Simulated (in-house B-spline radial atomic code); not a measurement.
**Sm²⁺: a fraction of an electron removed from 4f**

Aim: the energy of Sm²⁺ as a fraction of an electron is removed from 4f, to see how far it bends away from a straight line.

Program: in-house B-spline radial atomic code version 1. Level of theory: non-relativistic TPSS, spin-polarised, spherical fractional occupations, point nucleus, basis-set limit. These are calculated values, not measurements, unless marked.

### 1 What is computed

| Item | Value |
| --- | --- |
| element | samarium (Z = 62) |
| charge | +2 |
| electrons | 60 |
| configuration | [Xe] 4f6 |
| Hamiltonian | non-relativistic |
| nucleus | point |

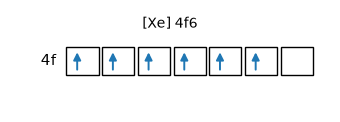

Occupation of the outer shells (arrows by Hund's rule).

Where spins are not typed, each open shell is filled with up spins first.

### 2 The start, at fraction 0

Settings of the run:

```ini
Z = 62
electrons = 60.0
configuration = [Xe] 4f6
hamiltonian = nr
method = tpss,tpss
spin_polarised = True
```

Main fields of the result record, rounded:

```text
status: converged
scf [iteration, energy, orbital gradient]:
  - [1, -10037.2821387, 0.0912]
  - [2, -10037.2857477, 0.00253]
  - [3, -10037.2859097, 0.000936]
  - [4, -10037.2859291, 0.00037]
  - [5, -10037.2859246, 0.000484]
  - [6, -10037.2859314, 0.000104]
  - [7, -10037.2859318, 8.42e-06]
  - [8, -10037.2859318, 6.42e-07]
  - [9, -10037.2859318, 5.45e-08]
energy [hartree]: {"total": -10037.2859318, "kinetic": 10034.2221538, "nuclear": -23779.7946314, "coulomb": 3934.96633603, "xc": -226.679790141}
orbitals [hartree, bohr; first row names the columns]:
  - ["name", "occ", "eps", "<r>", "<r^2>", "<1/r>", "r_max", "density_at_nucleus", "spin_orbit_zeta"]
  - ["1s up", 1.0, -1620.3997, 0.024467, 0.00080029, 61.476, 0.016222, 74612.0, "-"]
  - ["1s down", 1.0, -1620.3996, 0.024467, 0.00080029, 61.476, 0.016222, 74612.0, "-"]
  - ["2s up", 1.0, -256.321, 0.10435, 0.012774, 14.261, 0.088945, 8007.7, "-"]
  - ["2s down", 1.0, -256.32055, 0.10435, 0.012774, 14.261, 0.088945, 8007.9, "-"]
  - ["2p up", 3.0, -243.32685, 0.088587, 0.0095212, 14.279, 0.069328, "-", 12.888]
  - ["2p down", 3.0, -243.32652, 0.088586, 0.009521, 14.279, 0.069328, "-", 12.888]
  - ["3s up", 1.0, -56.369638, 0.27047, 0.083381, 5.3529, 0.24851, 1674.0, "-"]
  - ["3s down", 1.0, -56.296745, 0.27024, 0.083239, 5.3585, 0.24839, 1677.8, "-"]
  - ["3p up", 3.0, -50.640365, 0.26038, 0.078398, 5.2861, 0.23577, "-", 2.5783]
  - ["3p down", 3.0, -50.570919, 0.26013, 0.078246, 5.2916, 0.23564, "-", 2.5843]
  - ["3d up", 5.0, -40.007147, 0.232, 0.063194, 5.1774, 0.18906, "-", 0.38331]
  - ["3d down", 5.0, -39.952036, 0.23173, 0.063031, 5.1824, 0.18893, "-", 0.38419]
  - ["4s up", 1.0, -11.467441, 0.6129, 0.42342, 2.2694, 0.57012, 387.15, "-"]
  - ["4s down", 1.0, -11.291566, 0.61286, 0.42338, 2.2688, 0.56964, 386.7, "-"]
  - ["4p up", 3.0, -9.2619741, 0.6291, 0.44961, 2.1746, 0.57716, "-", 0.55738]
  - ["4p down", 3.0, -9.082115, 0.62916, 0.44977, 2.1739, 0.57654, "-", 0.5567]
  - ["4d up", 5.0, -5.3650726, 0.67096, 0.52192, 1.9671, 0.58826, "-", 0.068696]
  - ["4d down", 5.0, -5.179045, 0.67183, 0.52375, 1.9651, 0.5873, "-", 0.068534]
  - ["5s up", 1.0, -1.9242849, 1.4893, 2.4902, 0.87762, 1.335, 63.113, "-"]
  - ["5s down", 1.0, -1.8377823, 1.5171, 2.5846, 0.85753, 1.3519, 59.262, "-"]
  - ["5p up", 3.0, -1.3367878, 1.671, 3.159, 0.77551, 1.4596, "-", 0.074894]
  - ["5p down", 3.0, -1.2679954, 1.7103, 3.311, 0.75406, 1.4833, "-", 0.069257]
  - ["4f up", 6.0, -0.73169735, 0.9224, 1.118, 1.431, 0.59928, "-", 0.0062466]
sum_r [bohr^k]: {"-1": 383.5451, "1": 35.60893, "2": 41.31811}
density_at_nucleus [bohr^-3]: 169486.9
spin_density_at_nucleus [bohr^-3]: 0.391053
mass_velocity [hartree]: -1229.575
darwin [hartree]: 878.9789
```

Wall time 0.42 s (1 thread, shared host).

Meta-GGA runs start from a PBE run whose iterations are not counted.

### 3 0.03 electron removed from 4f

Settings of the run:

```ini
Z = 62
electrons = 59.97
configuration = [Xe] 4f5.97
hamiltonian = nr
method = tpss,tpss
spin_polarised = True
```

Result record:

```text
status: converged
iterations: 9
energy [hartree]: {"total": -10037.2637095, "kinetic": 10034.200926, "nuclear": -23778.6154344, "coulomb": 3933.80827692, "xc": -226.657478061}
orbitals [hartree, bohr; first row names the columns]:
  - ["name", "occ", "eps", "<r>"]
  - ["1s up", 1.0, -1620.4189, 0.024467]
  - ["1s down", 1.0, -1620.4188, 0.024467]
  - ["2s up", 1.0, -256.3409, 0.10435]
  - ["2s down", 1.0, -256.34045, 0.10435]
  - ["2p up", 3.0, -243.34661, 0.088588]
  - ["2p down", 3.0, -243.34628, 0.088586]
  - ["3s up", 1.0, -56.390346, 0.27047]
  - ["3s down", 1.0, -56.317603, 0.27024]
  - ["3p up", 3.0, -50.66104, 0.26038]
  - ["3p down", 3.0, -50.591737, 0.26014]
  - ["3d up", 5.0, -40.027741, 0.232]
  - ["3d down", 5.0, -39.972743, 0.23173]
  - ["4s up", 1.0, -11.487273, 0.61286]
  - ["4s down", 1.0, -11.311848, 0.61283]
  - ["4p up", 3.0, -9.2816893, 0.62906]
  - ["4p down", 3.0, -9.1022983, 0.62911]
  - ["4d up", 5.0, -5.3845097, 0.67085]
  - ["4d down", 5.0, -5.1989864, 0.67173]
  - ["5s up", 1.0, -1.9392664, 1.4881]
  - ["5s down", 1.0, -1.8532194, 1.5157]
  - ["5p up", 3.0, -1.350941, 1.6689]
  - ["5p down", 3.0, -1.2825022, 1.7077]
  - ["4f up", 5.97, -0.74980101, 0.92009]
sum_r [bohr^k]: {"-1": 383.5261, "1": 35.54974, "2": 41.17369}
energy_minus_base [hartree]: 0.0222222399
```

It took 0.27 s on 1 thread, shared host.

energy_minus_base is the energy less that of the reference run.

### 4 0.19 electron removed from 4f

Settings of the run:

```ini
Z = 62
electrons = 59.81
configuration = [Xe] 4f5.81
hamiltonian = nr
method = tpss,tpss
spin_polarised = True
```

Result record:

```text
status: converged
iterations: 8
energy [hartree]: {"total": -10037.1359235, "kinetic": 10034.0783743, "nuclear": -23772.2142533, "coulomb": 3927.53584268, "xc": -226.53588721}
orbitals [hartree, bohr; first row names the columns]:
  - ["name", "occ", "eps", "<r>"]
  - ["1s up", 1.0, -1620.523, 0.024467]
  - ["1s down", 1.0, -1620.523, 0.024467]
  - ["2s up", 1.0, -256.44894, 0.10435]
  - ["2s down", 1.0, -256.44848, 0.10435]
  - ["2p up", 3.0, -243.45391, 0.088588]
  - ["2p down", 3.0, -243.45358, 0.088587]
  - ["3s up", 1.0, -56.502841, 0.27047]
  - ["3s down", 1.0, -56.430934, 0.27025]
  - ["3p up", 3.0, -50.773361, 0.26039]
  - ["3p down", 3.0, -50.704855, 0.26014]
  - ["3d up", 5.0, -40.139618, 0.23201]
  - ["3d down", 5.0, -40.085247, 0.23173]
  - ["4s up", 1.0, -11.594807, 0.61266]
  - ["4s down", 1.0, -11.42187, 0.61264]
  - ["4p up", 3.0, -9.3885804, 0.62879]
  - ["4p down", 3.0, -9.211774, 0.62886]
  - ["4d up", 5.0, -5.4898646, 0.67027]
  - ["4d down", 5.0, -5.3071199, 0.67117]
  - ["5s up", 1.0, -2.0200931, 1.4819]
  - ["5s down", 1.0, -1.9364817, 1.5084]
  - ["5p up", 3.0, -1.4272976, 1.6577]
  - ["5p down", 3.0, -1.3607439, 1.6945]
  - ["4f up", 5.81, -0.84797487, 0.90828]
sum_r [bohr^k]: {"-1": 383.4228, "1": 35.23942, "2": 40.4275}
energy_minus_base [hartree]: 0.150008214
```

Wall time 0.24 s (1 thread, shared host).

### 5 0.36 electron removed from 4f

Settings of the run:

```ini
Z = 62
electrons = 59.64
configuration = [Xe] 4f5.64
hamiltonian = nr
method = tpss,tpss
spin_polarised = True
```

Result record:

```text
status: converged
iterations: 8
energy [hartree]: {"total": -10036.9826987, "kinetic": 10033.9309692, "nuclear": -23765.2142905, "coulomb": 3920.70276646, "xc": -226.402143853}
orbitals [hartree, bohr; first row names the columns]:
  - ["name", "occ", "eps", "<r>"]
  - ["1s up", 1.0, -1620.6369, 0.024467]
  - ["1s down", 1.0, -1620.6369, 0.024467]
  - ["2s up", 1.0, -256.56718, 0.10435]
  - ["2s down", 1.0, -256.56671, 0.10435]
  - ["2p up", 3.0, -243.57132, 0.088589]
  - ["2p down", 3.0, -243.57098, 0.088588]
  - ["3s up", 1.0, -56.626009, 0.27047]
  - ["3s down", 1.0, -56.555053, 0.27025]
  - ["3p up", 3.0, -50.896337, 0.26039]
  - ["3p down", 3.0, -50.828738, 0.26015]
  - ["3d up", 5.0, -40.262108, 0.23201]
  - ["3d down", 5.0, -40.208451, 0.23174]
  - ["4s up", 1.0, -11.712175, 0.61244]
  - ["4s down", 1.0, -11.542038, 0.61243]
  - ["4p up", 3.0, -9.5052222, 0.62848]
  - ["4p down", 3.0, -9.3313204, 0.62857]
  - ["4d up", 5.0, -5.60478, 0.66962]
  - ["4d down", 5.0, -5.4251468, 0.67054]
  - ["5s up", 1.0, -2.1075989, 1.4752]
  - ["5s down", 1.0, -2.0265804, 1.5005]
  - ["5p up", 3.0, -1.5099693, 1.6459]
  - ["5p down", 3.0, -1.4454158, 1.6806]
  - ["4f up", 5.64, -0.95515746, 0.89655]
sum_r [bohr^k]: {"-1": 383.3099, "1": 34.91882, "2": 39.67473}
energy_minus_base [hartree]: 0.303233043
```

It took 0.24 s on 1 thread, shared host.

### 6 0.38 electron removed from 4f

Settings of the run:

```ini
Z = 62
electrons = 59.62
configuration = [Xe] 4f5.62
hamiltonian = nr
method = tpss,tpss
spin_polarised = True
```

Result record:

```text
status: converged
iterations: 8
energy [hartree]: {"total": -10036.9634677, "kinetic": 10033.9124287, "nuclear": -23764.3776884, "coulomb": 3919.88790458, "xc": -226.386112634}
orbitals [hartree, bohr; first row names the columns]:
  - ["name", "occ", "eps", "<r>"]
  - ["1s up", 1.0, -1620.6505, 0.024467]
  - ["1s down", 1.0, -1620.6505, 0.024467]
  - ["2s up", 1.0, -256.58131, 0.10435]
  - ["2s down", 1.0, -256.58084, 0.10435]
  - ["2p up", 3.0, -243.58535, 0.088589]
  - ["2p down", 3.0, -243.58501, 0.088588]
  - ["3s up", 1.0, -56.640739, 0.27047]
  - ["3s down", 1.0, -56.569898, 0.27025]
  - ["3p up", 3.0, -50.911044, 0.26039]
  - ["3p down", 3.0, -50.843555, 0.26015]
  - ["3d up", 5.0, -40.276757, 0.23201]
  - ["3d down", 5.0, -40.223186, 0.23174]
  - ["4s up", 1.0, -11.726186, 0.61241]
  - ["4s down", 1.0, -11.556389, 0.61241]
  - ["4p up", 3.0, -9.519145, 0.62844]
  - ["4p down", 3.0, -9.3455955, 0.62854]
  - ["4d up", 5.0, -5.6184935, 0.66954]
  - ["4d down", 5.0, -5.4392369, 0.67047]
  - ["5s up", 1.0, -2.1179996, 1.4744]
  - ["5s down", 1.0, -2.0372863, 1.4996]
  - ["5p up", 3.0, -1.5197963, 1.6446]
  - ["5p down", 3.0, -1.4554778, 1.6789]
  - ["4f up", 5.62, -0.96795559, 0.89522]
sum_r [bohr^k]: {"-1": 383.2964, "1": 34.88167, "2": 39.58864}
energy_minus_base [hartree]: 0.322464064
```

It took 0.24 s on 1 thread, shared host.

(Part 1 of 2 ends here.)
